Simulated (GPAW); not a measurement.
# BaO2 (I4/mmm): changed settings of a GW run in GPAW, part 2 of 2

A base run on BaO2 (I4/mmm), then changed inputs.

GPAW 26.7.0; LDA and many-body steps on it, plane waves. Known limits of the many-body steps: not at the basis limit; no spin-orbit coupling.

So far. Step 2 (Base): The gap on the mesh goes from 1.97 eV to 3.77 eV, a correction of +1.79 eV. Step 3 (Fit frequency of the plasmon pole): Against G0W0 in GPAW (4×4×4 mesh, 111 bands, screening to 100 eV, Godby-Needs plasmon pole), the gap moves by +0.002 eV.

### 6. Response cutoff of 2 eV

Level of this step: G0W0 on LDA, plane waves, PAW (GPAW).

run.py

```python
import json
import numpy as np
from gpaw.mpi import world
from gpaw.response.g0w0 import G0W0

gw = G0W0('full.gpw',
    filename='gw',
    kpts=[0, 12],
    bands=(9, 13),
    ecut=2,
    nbands=31,
    integrate_gamma='WS',
    ppa=True)
gw.calculate()
res = {mode: {k: v for k, v in r.items() if k != 'sigma_eskwn'}
       for mode, r in gw.all_results.items()}

if world.rank == 0:
    with open('result.json', 'w') as f:
        json.dump(res, f, default=lambda x: x.tolist())
```

Run with:

```console
mpirun -n 4 gpaw python run.py
```

Numbers of over 12 decimals in the logs are rounded to 6 here.

Output:

```text
Using integrator: PointIntegrator
FrequencyGridDescriptor(from 0.000+0.000j to 0.000+27.211j eV, 2 points)
Nonperiodic BCs:  [False False False]
Using integrator: PointIntegrator
FrequencyGridDescriptor(from 0.000+0.000j to 0.000+27.211j eV, 2 points)
Nonperiodic BCs:  [False False False]
  ___  _ _ _
 |   || | | |
 | | || | | |
 |__ ||_____|
 |___|

BZ k-points: Symmetries present (total): 16

  [... matrices ...]
64 k-points: 4 x 4 x 4 Monkhorst-Pack grid + [1/8,1/8,1/8]
13 k-points in the irreducible part of the Brillouin zone
       k-points in crystal coordinates                weights
   0:     0.00000000    0.00000000    0.00000000          1/64
   1:     0.25000000   -0.25000000    0.00000000          4/64
   2:     0.25000000   -0.25000000    0.25000000          4/64
[...]
9:     0.50000000    0.25000000    0.50000000          8/64
          ...
  12:     0.50000000    0.50000000    0.50000000          1/64

Distributing spins, k-points and bands (1 x 2 x 4) over 4 processes
Number of blocks: 1

Quasi particle states:
k-points (IBZ indices): [0, 12]
Band range: (9, 13)
  [... matrices ...]
Computational parameters:
Plane wave cut-off: 2 eV
Number of bands: 31
Coulomb cutoff: None
Broadening: 0.1 eV

fxc modes: GW
Kernel: RPA
Using Godby-Needs plasmon-pole approximation:
  Fitting energy: i*E0, E0 = 1.000 Hartree
Summing all q:

Calculating screened Coulomb potential
No Coulomb truncation
FrequencyGridDescriptor(from 0.000+0.000j to 0.000+27.211j eV, 2 points)
Removing empty qpoint cache files...

Calculating chi0 body with:
    Ground state adapter containing:
    Number of spins: 1
    Number of kpoints: 64
    Number of irreducible kpoints: 13
    Number of completely occupied states: 11
    Number of partially occupied states: 11
    Occupied states memory: 2.622604 M / cpu

    Linear response parametrization:
    q_c: [0.0, 0.0, 0.0]
    Number of frequency points: 2
    Planewave cutoff: 2.0
    Number of bands: 31
    Number of planewaves: 1
    Broadening (eta): 1e-06
    comm.size: 4
    kncomm.size: 4
    blockcomm.size: 1

    Memory estimate of potentially large arrays:
        chi0_wGG: 3.0517578125e-05 M / cpu
Integrating chi0 body.

Symmetries of q_c:
    Direct symmetries (Uq -> q): 16
    Indirect symmetries (TUq -> q): 0
In total 16 allowed symmetries.

  [... matrices ...]
13 groups of equivalent kpoints. 79.6875% reduction.

Integral kind: response function
Integrating chi0 head and wings.

Symmetries of q_c:
    Direct symmetries (Uq -> q): 16
    Indirect symmetries (TUq -> q): 0
In total 16 allowed symmetries.

  [... matrices ...]
13 groups of equivalent kpoints. 79.6875% reduction.

Integral kind: response function wings

Calculating chi0 body with:
    Ground state adapter containing:
    Number of spins: 1
    Number of kpoints: 64
    Number of irreducible kpoints: 13
    Number of completely occupied states: 11
    Number of partially occupied states: 11
    Occupied states memory: 2.622604 M / cpu

    Linear response parametrization:
    q_c: [0.25, -0.25, 0.0]
    Number of frequency points: 2
    Planewave cutoff: 2.0
    Number of bands: 31
    Number of planewaves: 1
    Broadening (eta): 1e-06
    comm.size: 4
    kncomm.size: 4
    blockcomm.size: 1

    Memory estimate of potentially large arrays:
        chi0_wGG: 3.0517578125e-05 M / cpu
Integrating chi0 body.

Symmetries of q_c:
    Direct symmetries (Uq -> q): 4
    Indirect symmetries (TUq -> q): 0
In total 4 allowed symmetries.

  [... matrices ...]
26 groups of equivalent kpoints. 59.375% reduction.

Integral kind: response function

[... 1 further calls ...]

--- the script ended with ---
ValueError: zero-size array to reduction operation maximum which has no identity
```

Elapsed: 14 s, on 4 MPI ranks of Arm Neoverse V1, shared host; peak memory 1 GiB.

The run stopped with an error after 14 s.

The program's words: ValueError: zero-size array to reduction operation maximum which has no identity

The fault put into this input: response cutoff of 2 eV.

### 7. Point off the mesh

Changes to run.py since step 6:

```diff
@@ -7,6 +7,6 @@
     filename='gw',
-    kpts=[0, 12],
+    kpts=[[0.137, 0.291, 0]],
     bands=(9, 13),
-    ecut=2,
-    nbands=31,
+    ecut=100,
+    nbands=111,
     integrate_gamma='WS',
```

Run with:

```console
mpirun -n 4 gpaw python run.py
```

Output:

```text

--- the script ended with ---
ValueError: Could not find k-point: [0.137, 0.291, 0]
```

It took 12 s on 4 MPI ranks; peak memory 0.56 GiB.

The run stopped with an error after 12 s.

The program's words: ValueError: Could not find k-point: [0.137, 0.291, 0]

The fault put into this input: point off the mesh.

### 8. Side by side

Times are wall times on 4 MPI ranks of Arm Neoverse V1, shared host, good to a factor of about two.

| run | mesh | bands | screening cutoff (eV) | DFT gap (eV) | gap on the mesh (eV) | direct (eV) | time |
| --- | --- | --- | --- | --- | --- | --- | --- |
| base | 4×4×4 | 111 | 100 | 1.972 | 3.765 | 3.765 | 43 s |
| fit frequency of the plasmon pole | 4×4×4 | 111 | 100 | 1.972 | 3.767 | 3.767 | 42 s |
| fewer bands | 4×4×4 | 21 | 100 | 1.972 | 4.277 | 4.277 | 12 s |
| low response cutoff | 4×4×4 | 111 | 20 | 1.972 | 4.400 | 4.400 | 36 s |

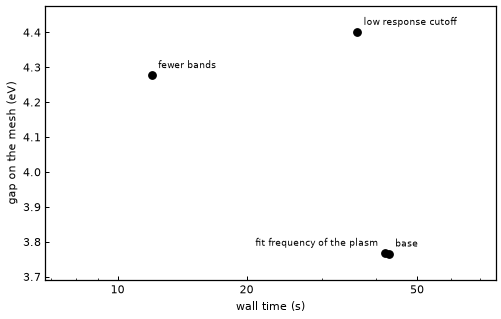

Result against wall time.

### 9. Results

| Quantity | Value |
| --- | --- |
| base | 3.765 eV |
| fit frequency of the plasmon pole | 3.767 eV |
| fewer bands | 4.277 eV |
| low response cutoff | 4.400 eV |
| known limits | not at the basis limit; no spin-orbit coupling |

In words: Fit frequency of the plasmon pole: +0.002 eV against base (keys changed: E0). Fewer bands: +0.511 eV against base (keys changed: nbands). Low response cutoff: +0.635 eV against base (keys changed: ecut_chi). Bands and cutoff are finite, so the gap is not at the basis limit. The miss can reach some tenths of an eV and take either sign; the mesh is an error of its own. These stock PAW sets were not made for GW. In the G0W0 runs levels were corrected at 2 k points alone, so a gap called «on the mesh» is the least over those, and an edge elsewhere would be missed. The many-body steps are scalar-relativistic: spin-orbit coupling is not in them.

[Paths, hosts, dates, memory and timing lines, banners, echoed tables and standing remarks are left out of the program output.]

[Logs are printed without paths, hosts, clocks, repeated set-up lines and the standing remarks that a program may print on its own settings, such as how far it seeks lower states.]

[Runs of the session that timed out or met a known fault of the program may be left out.]

[Hosts, paths, dates, database ids (printed as entryN), source tags and the programs' standing remarks are cut or masked in the printed files.]
